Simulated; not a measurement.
**Optical response of a layer of InTe (model structure)**

Aim: how much light one layer of InTe (model structure) absorbs, and at which energies. The cell was made here by substitution or stacking, whether or not such a phase is known.

Method: DFT, PBE, plane-wave PAW, default files, scalar-relativistic, independent-particle optical response without local fields.

## 1. The structure

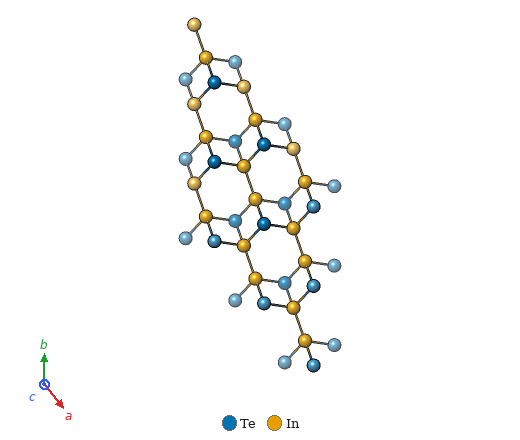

The starting structure, seen from above (tellurium blue, indium orange). 2×2×1 cells are drawn. Some periodic images of atoms are drawn too.

The cell holds 4 atoms: 2 Te and 2 In. Cell: a = 6.602 Å, b = 6.602 Å, c = 30.374 Å, α = 90.0°, β = 90.0°, γ = 141.4°. All Se replaced by Te in a single layer of InSe. Vacuum lies along c. The height across the vacuum is the one that the program set for its solve, not the one typed.

## 2. Relaxation

The structure was built or cut out here, so it is relaxed before any spectrum is computed.

This step: DFT, PBE, plane-wave PAW, default files, scalar-relativistic, relaxation.

input.yaml

```yaml
crystal:
  lattice:
    - [6.60177011, 0.0, 0.0]
    - [-5.15930631, 4.11885019, 0.0]
    - [0.0, 0.0, 19.09573799]
  atoms:
    - { symbol: Te, position: [0.59210865, 0.40789135, 0.41392965] }
    - { symbol: Te, position: [0.1745285, 0.8254715, 0.58607035] }
    - { symbol: In, position: [0.0, 0.0, 0.4987979] }
    - { symbol: In, position: [0.76663715, 0.23336285, 0.5012021] }
  periodic: [true, true, false]
kpoints:
  mp_grid: { grid: [7, 7, 1] }
scf:
  occupations: { method: fermi_dirac, width: 0.05 }
hamiltonian:
  xc: pbe
  pseudopotentials: { kind: paw }
output:
  forces: true
  stress: true
relax:
  f_tol: 0.02
  max_steps: 50
  cell: {}
```

Run with:

```bash
$ dft run input.yaml --threads 4 --pin off --max-ram 8192MiB --backend cpu --events-out ev --progress --plain --runs-dir out
```

Numbers of over 12 decimals in the logs are rounded to 6 here.

Log:

```text
Warning: crystal.periodic: the lattice vector that does not repeat stood 0.000° off the slab's normal, 19.096 Å along it as the deck builds it. The run solves the slab on a vector along the normal, 30.374 Å long, with every atom where it was (on the deck's vector they left 15.81 Å outside them, and the widest stretch free of ions among them is 1.62 Å). A fractional position that the run reports is one of the run's ce [...]
crystal.periodic: the lattice vector that does not repeat stood 0.000° off the slab's normal, 19.096 Å along it as the deck builds it. The run solves the slab on a vector along the normal, 30.374 Å long, with every atom where it was (on the deck's vector they left 15.81 Å outside them, and the widest stretch free of ions among them is 1.62 Å). A fractional position that the run reports is one of the run's cell, which [...]
Engine: dft, x86_64-unknown-linux-gnu
Pseudopotentials: kind: paw
Pseudopotential: Te, paw, valence charge 16, recommended cutoff 420 eV (normal), Te.paw
Pseudopotential: In, paw, valence charge 13, recommended cutoff 420 eV (normal), In.paw
Functional definition: PBE
  parameter kappa = 0.804
  parameter beta = 0.066725
  exchange = pbe_x(kappa = kappa, mu = beta*pi^2/3)
  correlation = pbe_c(beta = beta)
Crystal: 4 atoms, lattice volume = 825.929 Å³
Basis set: ecut = 420 eV, 16091 PW (Γ), exchange–correlation on 90×90×432 points (8 copies of the dense FFT grid, shifted against one another)
Bands: 35, of which v1, the nominal top of the filled ones, is band 29 counted from 1 (28 counted from 0)
Symmetry: 4 space group operations
Space group: C2/m (ITA 12), of the structure as read, at distance tolerance 9.4e-5 Å
k-points: 16 of 49
Non-local potential: Te, projectors of the file, l = 0: 2, l = 1: 2, l = 2: 2, l = 3: 2
Non-local potential: In, projectors of the file, l = 0: 2, l = 1: 2, l = 2: 2, l = 3: 2
PAW form: soft (Blöchl's): semilocal exchange-correlation on the pseudo side does not see the compensation charge
PAW one-centre angular grid: Te, 590 points (default); XC on 64 Gauss nodes
PAW one-centre angular grid: In, 590 points (default); XC on 64 Gauss nodes
Initial density: superposition of atomic densities (neutral atoms: chi_scale 0, normalization atom), corrected by the library's trained network
Initial wavefunctions: pseudopotential atomic-orbital guess
Functional: x = pbe(κ = 0.804, μ = 0.219515), c = pbe(β = 0.066725)
SCF iter   1: F=—  HF=-25156.385841 eV  |F-HF|=—  |Δ(HF+E_count)|=         —  Δρ=6.15e-4  dr2=5.54e-3  ethr=1.77e-3  ⟨swp⟩=13.8  Hψ=3432  notcnv=0
preconditioner: auto → Resta (q_TF=auto, 1.752 Å⁻¹)  ε∞=1.4  [insulator: Δε(μ)=1.441 eV  Ē_g=12.966 eV  σ=0.050 eV  W_gap=1.00  n_scr=78 (ndim 8)  ℏωp=8.0 eV  f_vac=0.787  D(μ)=0.00/eV (n_scr^D=0)  ε∞_Penn≈1.4  vacuum switching on, ρ_ref=1.2e-2 e/Å³]
SCF iter   2: F=—  HF=-25156.386410 eV  |F-HF|=—  |Δ(HF+E_count)|=   5.68e-4  Δρ=3.18e-4  dr2=1.28e-3  ethr=9.55e-6  ⟨swp⟩=3.8  Hψ=1654  notcnv=0  defer=13
SCF iter   3: F=—  HF=-25156.387027 eV  |F-HF|=—  |Δ(HF+E_count)|=   6.18e-4  Δρ=1.53e-4  dr2=2.42e-4  ethr=2.21e-6  ⟨swp⟩=2.3  Hψ=908  notcnv=0  defer=13
SCF iter   4: F=—  HF=-25156.387405 eV  |F-HF|=—  |Δ(HF+E_count)|=   3.78e-4  Δρ=4.10e-5  dr2=1.63e-5  ethr=4.17e-7  ⟨swp⟩=3.8  Hψ=1353  notcnv=0  defer=13
SCF iter   5: F=—  HF=-25156.387447 eV  |F-HF|=—  |Δ(HF+E_count)|=   4.13e-5  Δρ=1.40e-5  dr2=2.84e-6  ethr=2.81e-8  ⟨swp⟩=3.1  Hψ=1179  notcnv=0  defer=13
SCF iter   6: F=—  HF=-25156.387448 eV  |F-HF|=—  |Δ(HF+E_count)|=   1.11e-6  Δρ=7.31e-6  dr2=1.35e-6  ethr=4.90e-9  ⟨swp⟩=2.8  Hψ=1050  notcnv=0  defer=13
SCF iter   7: F=-25156.387447 eV  HF=-25156.387447 eV  |F-HF|=1.09e-8  |Δ(HF+E_count)|=   2.93e-7  Δρ=1.94e-6  dr2=6.19e-8  ethr=1.72e-10  ⟨swp⟩=4.9  Hψ=2865  notcnv=0
SCF 1 converged in 7 iterations: F = -25156.387447 eV  dr2 = 6.19e-8
  greatest PAW one-centre occupation: 0.998 electrons in one spin orbital (limit 2), on the Te atom at site 1 (counted from 0), in its partial waves of l = 2
relax step   1: F+E_penalty+E_count = -25156.38744745 eV  Δ(F+E_penalty+E_count) = +0.000e0 eV  max|allowed force component| = 8.586e-1 eV/Å  Δτ_max = 0.0000 Å  P = -0.026 N/m  Ω = 825.929 Å³  fix = [c, alpha, beta]  reactions: c -0.000 N/m; alpha -0.000, beta +0.000 N/m/rad  (7 SCF iters, dr2 threshold 1.00e-7 eV, accepted)
Crystal: 4 atoms, lattice volume = 818.898 Å³
Basis set: ecut = 420 eV, 15939 PW (Γ), exchange–correlation on 90×90×432 points (8 copies of the dense FFT grid, shifted against one another)
Initial density: handed on by an earlier stage of this run
Initial wavefunctions: those handed on with the density
iter 1 solved again at ethr=1.31e-4 eV; its pass at ethr=3.10e-3 eV (dr2=7.60e-2 eV) is discarded
SCF iter   1: F=—  HF=-25156.669080 eV  |F-HF|=—  |Δ(HF+E_count)|=         —  Δρ=3.20e-3  dr2=7.45e-2  ethr=1.31e-4  ⟨swp⟩=2.5  Hψ=3947  notcnv=0
preconditioner: auto → Resta (q_TF=auto, 1.755 Å⁻¹)  ε∞=1.4  [insulator: Δε(μ)=1.158 eV  Ē_g=12.796 eV  σ=0.050 eV  W_gap=1.00  n_scr=78 (ndim 8)  ℏωp=8.0 eV  f_vac=0.781  D(μ)=0.00/eV (n_scr^D=0)  ε∞_Penn≈1.4  vacuum switching on, ρ_ref=1.2e-2 e/Å³]
SCF iter   2: F=—  HF=-25156.652467 eV  |F-HF|=—  |Δ(HF+E_count)|=   1.66e-2  Δρ=1.40e-3  dr2=1.09e-2  ethr=1.28e-4  ⟨swp⟩=3.2  Hψ=1076  notcnv=0
SCF iter   3: F=—  HF=-25156.652065 eV  |F-HF|=—  |Δ(HF+E_count)|=   4.01e-4  Δρ=6.02e-4  dr2=2.09e-3  ethr=1.88e-5  ⟨swp⟩=3.8  Hψ=1297  notcnv=0
SCF iter   4: F=—  HF=-25156.652293 eV  |F-HF|=—  |Δ(HF+E_count)|=   2.28e-4  Δρ=1.31e-4  dr2=2.20e-4  ethr=3.61e-6  ⟨swp⟩=2.9  Hψ=950  notcnv=0
SCF iter   5: F=—  HF=-25156.652311 eV  |F-HF|=—  |Δ(HF+E_count)|=   1.82e-5  Δρ=4.72e-5  dr2=5.20e-5  ethr=3.79e-7  ⟨swp⟩=2.9  Hψ=976  notcnv=0
SCF iter   6: F=—  HF=-25156.652305 eV  |F-HF|=—  |Δ(HF+E_count)|=   6.37e-6  Δρ=1.42e-5  dr2=1.61e-6  ethr=8.97e-8  ⟨swp⟩=2.7  Hψ=786  notcnv=0
SCF iter   7: F=-25156.652306 eV  HF=-25156.652306 eV  |F-HF|=7.09e-8  |Δ(HF+E_count)|=   8.01e-7  Δρ=4.13e-6  dr2=1.05e-7  ethr=6.90e-10  ⟨swp⟩=6.4  Hψ=2489  notcnv=0
SCF 2 converged in 7 iterations: F = -25156.652306 eV  dr2 = 1.05e-7
relax step   2: F+E_penalty+E_count = -25156.65230600 eV  Δ(F+E_penalty+E_count) = -2.649e-1 eV  max|allowed force component| = 2.362e-1 eV/Å  Δτ_max = 0.1947 Å  P = -0.943 N/m  Ω = 818.898 Å³  energy of the carried Pulay correction = +2.284e-4 eV  fix = [c, alpha, beta]  reactions: c -0.000 N/m; alpha -0.000, beta +0.000 N/m/rad  (7 SCF iters, dr2 threshold 4.00e-7 eV, accepted)
Crystal: 4 atoms, lattice volume = 784.908 Å³
Basis set: ecut = 420 eV, 15441 PW (Γ), exchange–correlation on 90×90×432 points (8 copies of the dense FFT grid, shifted against one another)
iter 1 solved again at ethr=6.99e-5 eV; its pass at ethr=3.10e-3 eV (dr2=4.05e-2 eV) is discarded
SCF iter   1: F=—  HF=-25156.791794 eV  |F-HF|=—  |Δ(HF+E_count)|=         —  Δρ=2.79e-3  dr2=4.06e-2  ethr=6.99e-5  ⟨swp⟩=2.6  Hψ=4333  notcnv=0
preconditioner: auto → Resta (q_TF=auto, 1.767 Å⁻¹)  ε∞=1.4  [insulator: Δε(μ)=1.233 eV  Ē_g=12.937 eV  σ=0.050 eV  W_gap=1.00  n_scr=78 (ndim 8)  ℏωp=8.2 eV  f_vac=0.776  D(μ)=0.00/eV (n_scr^D=0)  ε∞_Penn≈1.4  vacuum switching on, ρ_ref=1.2e-2 e/Å³]
SCF iter   2: F=—  HF=-25156.784123 eV  |F-HF|=—  |Δ(HF+E_count)|=   7.67e-3  Δρ=1.37e-3  dr2=8.37e-3  ethr=6.99e-5  ⟨swp⟩=2.0  Hψ=692  notcnv=0
SCF iter   3: F=—  HF=-25156.784234 eV  |F-HF|=—  |Δ(HF+E_count)|=   1.11e-4  Δρ=2.36e-4  dr2=1.13e-3  ethr=1.44e-5  ⟨swp⟩=2.1  Hψ=907  notcnv=0
SCF iter   4: F=—  HF=-25156.784004 eV  |F-HF|=—  |Δ(HF+E_count)|=   2.30e-4  Δρ=9.95e-5  dr2=1.87e-4  ethr=1.95e-6  ⟨swp⟩=2.6  Hψ=902  notcnv=0
SCF iter   5: F=—  HF=-25156.783985 eV  |F-HF|=—  |Δ(HF+E_count)|=   1.93e-5  Δρ=3.71e-5  dr2=1.40e-5  ethr=3.23e-7  ⟨swp⟩=3.8  Hψ=1066  notcnv=0
SCF iter   6: F=—  HF=-25156.783985 eV  |F-HF|=—  |Δ(HF+E_count)|=   4.71e-7  Δρ=1.18e-5  dr2=1.03e-6  ethr=2.41e-8  ⟨swp⟩=3.6  Hψ=1229  notcnv=0
SCF iter   7: F=-25156.783985 eV  HF=-25156.783985 eV  |F-HF|=8.86e-8  |Δ(HF+E_count)|=   4.81e-7  Δρ=3.79e-6  dr2=8.09e-8  ethr=6.90e-10  ⟨swp⟩=6.0  Hψ=2362  notcnv=0
SCF 3 converged in 7 iterations: F = -25156.783985 eV  dr2 = 8.09e-8
relax step   3: F+E_penalty+E_count = -25156.78398521 eV  Δ(F+E_penalty+E_count) = -1.317e-1 eV  max|allowed force component| = 9.388e-2 eV/Å  Δτ_max = 0.1614 Å  P = -0.239 N/m  Ω = 784.908 Å³  energy of the carried Pulay correction = +1.380e-3 eV  fix = [c, alpha, beta]  reactions: c -0.000 N/m; alpha -0.000, beta +0.000 N/m/rad  (7 SCF iters, dr2 threshold 4.00e-7 eV, accepted)
[...]
relax step   4: F+E_penalty+E_count = -25156.79259772 eV  Δ(F+E_penalty+E_count) = -8.613e-3 eV  max|allowed force component| = 2.786e-2 eV/Å  Δτ_max = 0.0253 Å  P = -0.038 N/m  Ω = 771.446 Å³  energy of the carried Pulay correction = +1.860e-3 eV  fix = [c, alpha, beta]  reactions: c -0.000 N/m; alpha +0.000, beta -0.000 N/m/rad  (6 SCF iters, dr2 threshold 4.00e-7 eV, accepted)
[...]
relax step   5: F+E_penalty+E_count = -25156.79360737 eV  Δ(F+E_penalty+E_count) = -1.010e-3 eV  max|allowed force component| = 1.000e-2 eV/Å  Δτ_max = 0.0158 Å  P = -0.017 N/m  Ω = 767.291 Å³  energy of the carried Pulay correction = +2.011e-3 eV  fix = [c, alpha, beta]  reactions: c +0.000 N/m; alpha +0.000, beta -0.000 N/m/rad  (5 SCF iters, dr2 threshold 4.85e-8 eV, accepted)
Initial wavefunctions: pseudopotential atomic-orbital guess (no wavefunctions were taken with the density)
iter 1 solved again at ethr=1.80e-6 eV; its pass at ethr=3.10e-3 eV (dr2=1.05e-3 eV) is discarded
SCF iter   1: F=—  HF=-25156.791417 eV  |F-HF|=—  |Δ(HF+E_count)|=         —  Δρ=4.60e-5  dr2=2.46e-6  ethr=1.80e-6  ⟨swp⟩=4.0  Hψ=5176  notcnv=0
eigensolver tolerance schedule: the retry pair's looser diagonalisation over-reported the residual by 424.10 of it (diagonalisation noise at 0.33 of the residual, at the tolerance the schedule requests for it); recorded, not acted on — ethr = c·dr2/N_el stays at c = 1.0e-1
preconditioner: auto → Resta (q_TF=auto, 1.774 Å⁻¹)  ε∞=1.4  [insulator: Δε(μ)=1.185 eV  Ē_g=12.937 eV  σ=0.050 eV  W_gap=1.00  n_scr=78 (ndim 8)  ℏωp=8.3 eV  f_vac=0.774  D(μ)=0.00/eV (n_scr^D=0)  ε∞_Penn≈1.4  vacuum switching on, ρ_ref=1.2e-2 e/Å³]
SCF iter   2: F=—  HF=-25156.791802 eV  |F-HF|=—  |Δ(HF+E_count)|=   3.85e-4  Δρ=2.20e-5  dr2=5.92e-7  ethr=4.24e-9  ⟨swp⟩=3.6  Hψ=1379  notcnv=0
SCF iter   3: F=—  HF=-25156.792000 eV  |F-HF|=—  |Δ(HF+E_count)|=   1.98e-4  Δρ=5.21e-6  dr2=1.00e-7  ethr=1.02e-9  ⟨swp⟩=2.7  Hψ=929  notcnv=0
SCF iter   4: F=—  HF=-25156.792022 eV  |F-HF|=—  |Δ(HF+E_count)|=   2.27e-5  Δρ=1.18e-6  dr2=2.07e-8  ethr=1.73e-10  ⟨swp⟩=3.8  Hψ=1329  notcnv=0
SCF iter   5: F=—  HF=-25156.792024 eV  |F-HF|=—  |Δ(HF+E_count)|=   1.57e-6  Δρ=4.11e-7  dr2=1.10e-9  ethr=3.58e-11  ⟨swp⟩=3.2  Hψ=1152  notcnv=0
SCF iter   6: F=—  HF=-25156.792024 eV  |F-HF|=—  |Δ(HF+E_count)|=   2.07e-7  Δρ=1.40e-7  dr2=7.94e-11  ethr=1.89e-12  ⟨swp⟩=3.0  Hψ=878  notcnv=0
SCF iter   7: F=-25156.792024 eV  HF=-25156.792024 eV  |F-HF|=2.26e-9  |Δ(HF+E_count)|=   4.11e-8  Δρ=2.74e-8  dr2=6.35e-12  ethr=1.00e-12  ⟨swp⟩=8.9  Hψ=3264  notcnv=0
SCF 6 converged in 7 iterations: F = -25156.792024 eV  dr2 = 6.35e-12
relax step   6: F+E_penalty+E_count = -25156.79202425 eV  Δ(F+E_penalty+E_count) = +1.583e-3 eV  max|allowed force component| = 9.713e-3 eV/Å  Δτ_max = 0.0000 Å  P = -0.022 N/m  Ω = 767.291 Å³  fix = [c, alpha, beta]  reactions: c -0.000 N/m; alpha +0.000, beta -0.000 N/m/rad  stress off target by 4.09e-2 N/m on what of the cell is left free  SCF on the basis re-selected at this cell (its energy is not comparable with the rows above)  (7 SCF iters)
basis re-selected at this cell: Δ(F+E_penalty+E_count) = +1.583e-3 eV, ΔP = -0.004 N/m vs the last step (what re-selecting the basis moved, of the pressure what is left beyond the Pulay correction that the steps carried, after the strain that the cell walked since its last selection, with what the two solves' SCF thresholds leave and, on support functions, any second-order correction that the steps lacked; it is no m [...]
SCF converged after 7 iterations
Free energy (F): -25156.792024 eV
Harris-Foulkes:  -25156.792024 eV  (|F-HF|=2.26e-9)
Internal energy: -25156.792023 eV  (E = F + TS)
E sigma→0 (E₀):  -25156.792024 eV
Entropy (-TS):   -0.000001 eV (-0.000 meV/atom)
Fermi energy:    -4.490508 eV
--- Per-component energies (eV) ---
  E_band       = -1375.159102
  E_kinetic    = 843.878796
  E_local      = -77116.526949  (includes V_loc(G=0)·N_el)
  E_nonlocal   = 113.633931
  E_hartree    = 38277.168465
  E_xc         = -677.491777
  E_vxc        = -404.320759  (∫ρ·V_xc dr)
  E_paw        = -17634.117059  (= ΣΔE_a)
  E_vpaw       = -1366.160603  (= ΣTr[D̂ρ^β])
  E_aug_tail   = -0.000312  (compensation charges beyond the density's cutoff)
  E_ewald      = 31036.662881
  E_smearing   = -0.000001  (= −TS)
  E_closure    = 0.000000  (closes the sum)
  Σ components = -25156.792024   (vs F -25156.792024, Δ=0.00e0)
--- Forces (eV/Å), atoms counted from 1 ---
  atom   1  Te    -0.00530885     0.00185921    -0.00793303
  atom   2  Te     0.00530885    -0.00185921     0.00793303
  atom   3  In    -0.00971256     0.00340144    -0.00703327
  atom   4  In     0.00971256    -0.00340144     0.00703327
  max |Σ_I F_I| component: 1.73e-18 eV/Å
--- 2D stress c σ (N/m, compression-positive) ---
       -0.006647      -0.011986      -0.000000
       -0.011986      -0.036675      -0.000000
       -0.000000      -0.000000      -0.000000
  P = ½ c Tr σ = -0.0217 N/m
--- Relaxed structure (5 steps of the walk, 5 accepted, 1 SCFs on fresh bases) ---
  F+E_penalty+E_count = -25156.79202425 eV   max|allowed force component| = 9.713e-3 eV/Å   (the final SCF, on the basis selected at the relaxed cell)
  cell:  # Å, volume = 767.2907 Å³
    - [6.149583, 0.175417, 0]
    - [-4.696477, 3.973819, 0]
    - [0, 0, 30.374307]
  atoms:
    - { symbol: Te, position: [0.596473, 0.403527, 0.252703] }
    - { symbol: Te, position: [0.170164, 0.829836, 0.375977] }
    - { symbol: In, position: [0.0029117, -0.0029117, 0.303555] }
    - { symbol: In, position: [0.763725, 0.236275, 0.325126] }
```

Elapsed: 27 s, on 4 threads of Intel Xeon 6975P-C (Granite Rapids), shared host; peak memory 1.5 GiB; 1.7 min of CPU time.

With the open boundary the program solves in a cell lengthened to 30.4 Å along the normal; volumes below are of that cell.

Step by step:

```
step  energy less that of the first step (eV)  largest force component (eV/Å)  volume (Å³)
   1                                   0.0000                          0.8586       825.93
   2                                  -0.2649                          0.2362       818.90
   3                                  -0.3965                          0.0939       784.91
   4                                  -0.4052                          0.0279       771.45
   5                                  -0.4062                          0.0100       767.29
  6*                                  -0.4046                          0.0097       767.29
```

Relaxation steps marked * repeat the geometry before them on a plane-wave basis chosen anew for their cell, so energy and pressure can jump there.

Forces are held to the 4 operations that the run works with; a distortion that breaks them can't arise in this run.

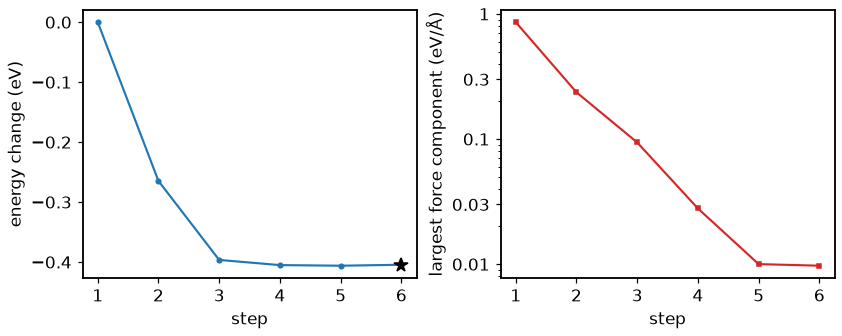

Energy and largest force along the relaxation. Stars mark steps on a basis chosen anew.

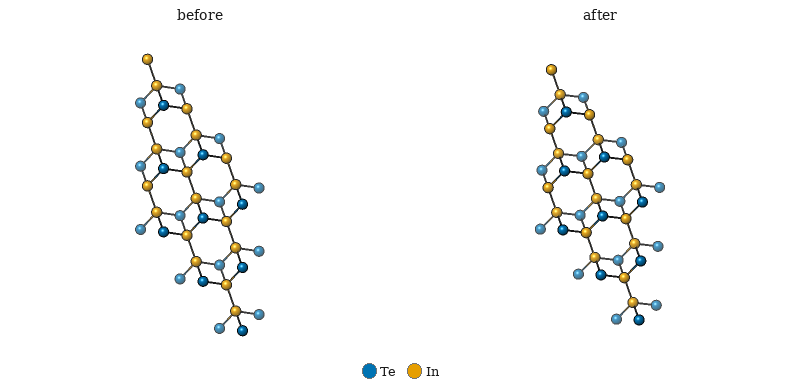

Before and after, at one scale.

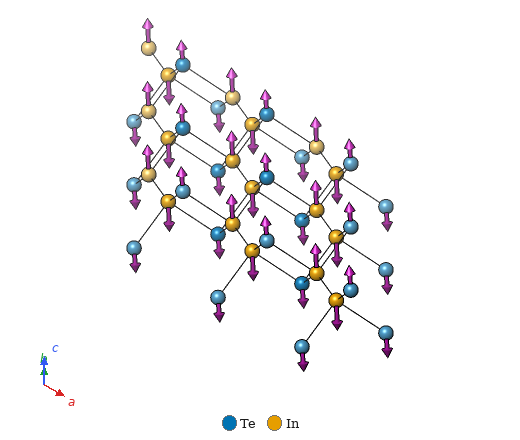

Displacements in the relaxation, exaggerated, measured against the changing cell; the longest in the cell stands for 0.31 Å. 2×2×1 cells are drawn. Some periodic images of atoms are drawn too.

```
cell as run  before   after  change
      a (Å)   6.602   6.152  -6.8 %
      b (Å)   6.602   6.152  -6.8 %
      γ (°)  141.40  138.13  -2.3 %
```

The atoms that moved most (Å, along periodic axes as changes of fractional coordinates times the final cell, across vacuum about the mean position):

```
atom      dx      dy      dz  length
 In3   0.032  -0.011  -0.305   0.306
 In4  -0.032   0.011   0.305   0.306
 Te2  -0.047   0.017   0.229   0.234
 Te1   0.047  -0.017  -0.229   0.234
```

Final coordinates:

```xyz
4
Lattice="6.1496 0.1754 0.0000 -4.6965 3.9738 0.0000 0.0000 0.0000 30.3743" Properties=species:S:1:pos:R:3
Te    1.7729    1.7082    7.6757
Te   -2.8509    3.3275   11.4201
In    0.0316   -0.0111    9.2203
In    3.5869    1.0729    9.8755
```

The relaxation ends with a largest force component of 0.0097 eV/Å.

(Part 1 of 2 ends here.)

[Logs are printed without paths, hosts, clocks, repeated set-up lines and the standing remarks that a program may print on its own settings, such as how far it seeks lower states.]

[Hosts, paths, dates, database ids (printed as entryN), source tags and the programs' standing remarks are cut or masked in the printed files.]
